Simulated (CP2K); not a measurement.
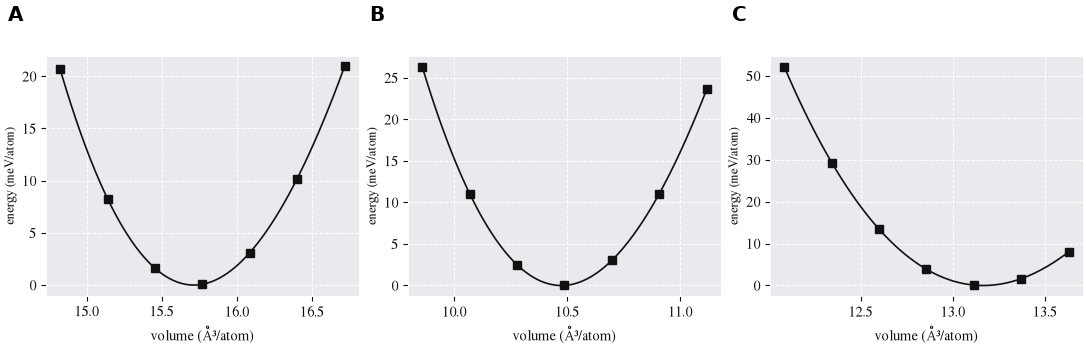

Each panel shows the energy against volume for one of these solids: BaTiO₃, P4mm (No. 99); HfIn₄SiO₆, C2 (No. 5); SiC, P6_3mc (No. 186).

Computed with CP2K 2026.2: DFT in Gaussian orbitals with a plane-wave density, no spin polarisation; energies at scaled volumes of the given cell, shape and fractions fixed, counted from the fit's minimum, third-order Birch-Murnaghan fit. Level: PBE.

Question: Match the panels to the solids.

Answer: A is HfIn₄SiO₆ (energy from 0.10 meV/atom to 20.94 meV/atom, V0 15.71 Å³/atom, B0 118 GPa); B is SiC (energy from 0.01 meV/atom to 26.32 meV/atom, V0 10.47 Å³/atom, B0 211 GPa); C is BaTiO₃ (energy from 0.16 meV/atom to 52.23 meV/atom, V0 13.16 Å³/atom, B0 166 GPa).

For BaTiO₃, limits of the calculation: shape and atomic fractions are frozen while scaling, which makes layered, chain and framework solids too stiff.

For HfIn₄SiO₆, limits of the calculation: shape and atomic fractions are frozen while scaling, which makes layered, chain and framework solids too stiff.

For SiC, limits of the calculation: shape and atomic fractions are frozen while scaling, which makes layered, chain and framework solids too stiff.

Cost: 3 timed runs behind this (PBE equation of state; inputs of 5 to 12 atoms) took 3.6 to 19 min of wall time each, on 2 to 8 threads of various Arm Neoverse and Intel Xeon processors. The hosts were shared with other jobs, which can slow a run.
